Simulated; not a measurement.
# How KCl refracts light

Sylvite (KCl), space group Fm3̄m (No. 225), a = 6.293 Å. The program computed the response with PBE, from independent transitions between the bands, on a mesh of 4 × 4 × 4 k-points, with Gaussian lines of 0.74 eV full width. The curves follow from the dielectric function.

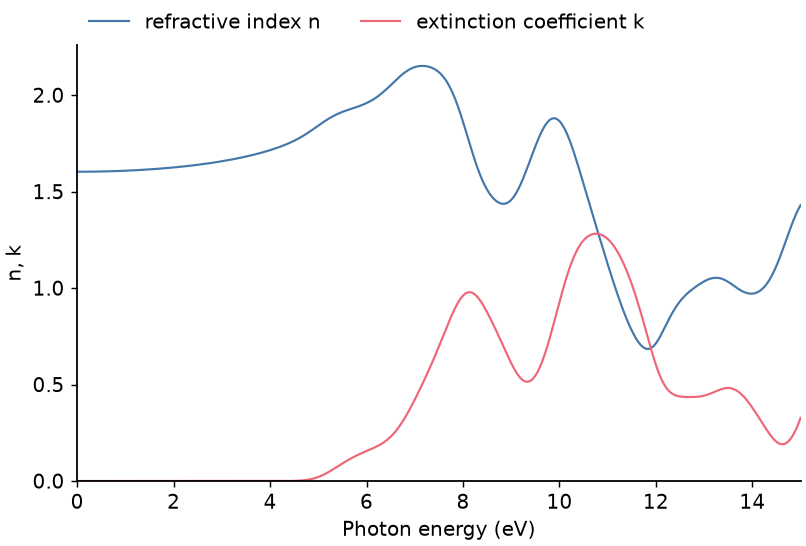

Far below the gap n is 1.60, and at 3 eV it has grown to 1.66. The smallest vertical gap on the mesh is 5.19 eV. n is largest at 7.2 eV, with 2.15. k, which sets how fast the wave dies away, is largest at 10.8 eV (1.28).

Weak waves in the curves can still stem from the k-mesh. Excitons, which would raise the index near the gap, are left out. Local fields are left out too. Since PBE tends to underestimate gaps, a measured index is probably lower.

Cost of the run (SCF and optical response, PBE, KCl, 2 atoms, k-mesh 4×4×4, cutoff 420 eV, dense mesh 4×4×4): 5.1 s of wall time on 4 threads of Arm Neoverse V1, shared host.
